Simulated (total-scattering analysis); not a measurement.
# Heating rock-salt CsCl: energy and volume

512 atoms of rock-salt CsCl were heated step by step at zero pressure. The method: classical molecular dynamics, Lennard-Jones and Coulomb ion parameters for SPC/E (Joung and Cheatham, J. Phys. Chem. B 112, 9020 (2008)), full charges. Each point is an average over 5.2 ps; the energy holds the mean potential energy and 3/2 kT of motion. The run at 1100 K is left out, neither a sound crystal nor a full liquid.

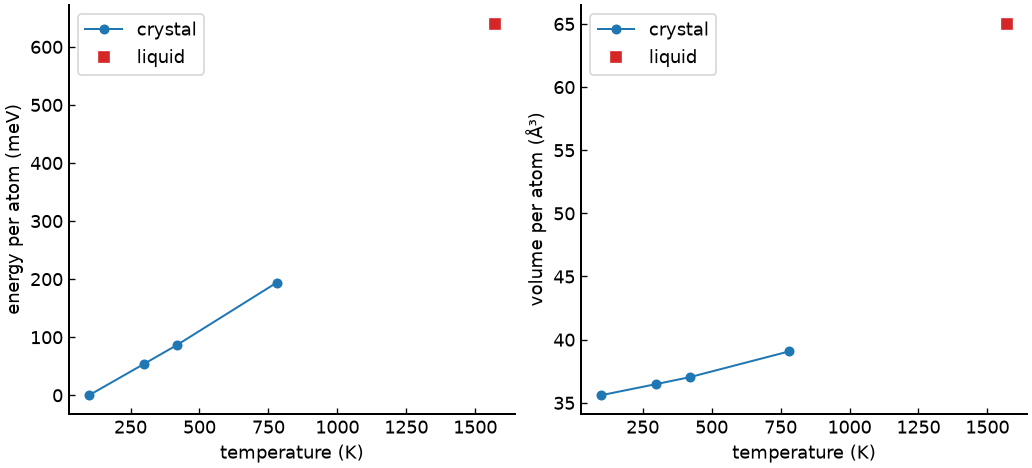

In the crystal the energy rises in a nearly straight line. Up to 420 K its slope is 3.15 k per atom (k is Boltzmann's constant). Classical mechanics gives 3 k for atoms on harmonic springs, half in motion and half in the springs: the rule of Dulong and Petit. The small difference comes from forces that aren't quite harmonic. Quantum effects, which this run leaves out, would lower it at low temperature. The volume per atom grows with it. A straight line up to 420 K means a linear expansion coefficient of 41 × 10⁻⁶ per K (a third of the relative slope of the volume). That is this potential's value, not a measured one. The crystal still holds at 780 K, and the run at 1570 K is liquid. A periodic crystal has no surface where melting could begin and overheats, so these runs only say that the potential's melting point lies below 1570 K.

| T (K) | state | energy from the first point (meV/atom) | volume (Å³/atom) |
| --- | --- | --- | --- |
| 100 | crystal | 0.0 | 35.600 |
| 300 | crystal | 54.2 | 36.483 |
| 420 | crystal | 86.9 | 37.023 |
| 780 | crystal | 193.8 | 39.062 |
| 1570 | liquid | 639.9 | 65.020 |

Values given without a source come from calculations.

Measured cost: 94 s on 1 thread of Intel Xeon Platinum 8259CL at 2.50GHz (Skylake/Cascade Lake), shared host (LAMMPS, dynamics of 29500 steps in all, CsCl, 512 atoms).
